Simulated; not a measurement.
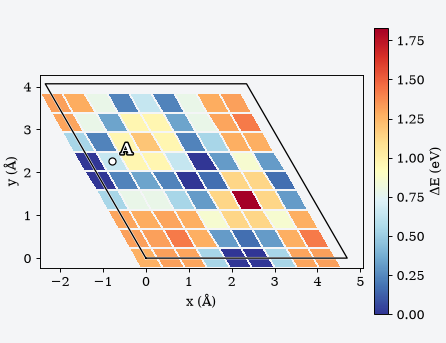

O on a Ta(111) slab cut from the Im-3m phase, its upper half relaxed before the scan (6 atoms of substrate and one adsorbate in a 1 × 1 cell). O is moved over the surface cell; relaxed at each place: the height of the adsorbate's atoms; substrate rigid; the origin of the map has the adsorbate above Ta6. Places are given modulo a cell vector. The map is drawn in real space over the plane of the surface. The grid has 9 × 9 points; 19 points were computed and 62 follow by symmetry. Energies are in eV, from the lowest grid point. The relaxed height changes by up to 0.8 Å between neighbouring points. With one adsorbate in each 1 × 1 cell, its nearest image is 4.7 Å away, so neighbouring adsorbates interact. Theory: DFT PBE, scalar-relativistic, plane waves, PAW. Settings: cutoff 420 eV, k-mesh 6×6×1, gaussian smearing 0.1 eV, no spin polarisation.

In the figure: one coloured cell a grid point, the outline of one cell of the plane, the point A.

**Is A at rest? If not, where is it pushed?**

A, at (1/9, 5/9) of the cell vectors, is not a stationary point. The computed force is 1.3 eV/Å in the plane, pointing down and left in the picture (components −1.1 and −0.6 eV/Å).

PAW datasets: the set soft_1.

Cost: the run behind this (7 atoms in its input) took 34 min of wall time on one thread of Arm Neoverse V2. Command: `dft run input.yaml --threads 1 --pin off --max-ram 3072MiB --backend cpu --events-out ev --progress --plain --runs-dir out`. The host was shared, and the program was a development build.
